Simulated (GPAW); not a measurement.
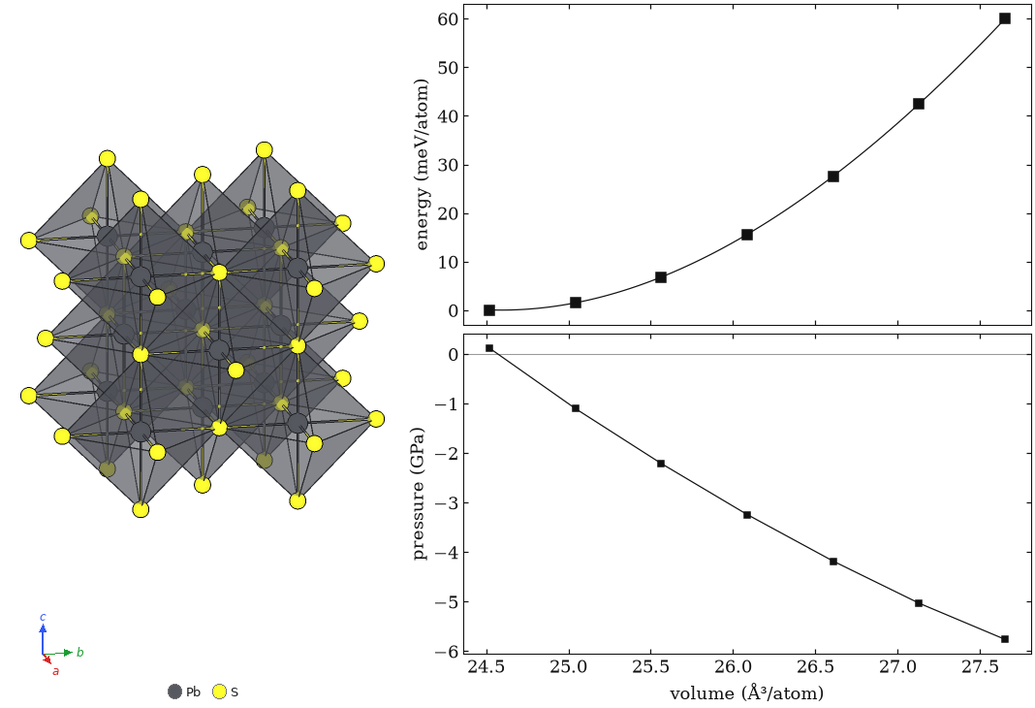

The figure shows the energy and pressure against volume for PbS, space group Fm-3m (No. 225). The conventional cell is drawn beside the plot.

Starting cell:
```
Pb S
1.0
     0.00000    2.96575    2.96575
     2.96575    0.00000    2.96575
     2.96575    2.96575    0.00000
Pb S
1 1
Cartesian
  0.0000 0.0000 0.0000
  2.9657 2.9657 2.9657
```

Computed with GPAW 26.7.0: PAW DFT in plane waves, on a grid or in atomic orbitals, no spin polarisation; energies at scaled volumes of the given cell, shape and fractions fixed, counted from the fit's minimum, third-order Birch-Murnaghan fit. Level: PBEsol with D3(BJ).

- k mesh: 6×6×6
- occupations: Fermi–Dirac
- smearing width: 0.05 eV
- potentials: PAW data sets made by gpaw setup for the functional
- wave cutoff: 600 eV
- program settings: basis pw

**Give the fitted equation-of-state parameters.**

A third-order Birch–Murnaghan fit gives V0 = 24.59 Å³/atom, B0 = 60.3 GPa and B′ = 3.5.

**Read off the course of the pressure.**

It falls from 0.12 GPa at volume 24.52 Å³/atom to −5.76 GPa at 27.65 Å³/atom, and changes sign near 24.57 Å³/atom.

Caveats: the fit and the printed pressures don't fully agree, or the minimum lies near the end of the range; spin-orbit coupling left out, heavy elements.

Cost: the PBEsol+D3(BJ) equation of state behind this (2 atoms in its input) took 59 s of wall time on one thread of Arm Neoverse V2. The host was shared, so the time is rough.
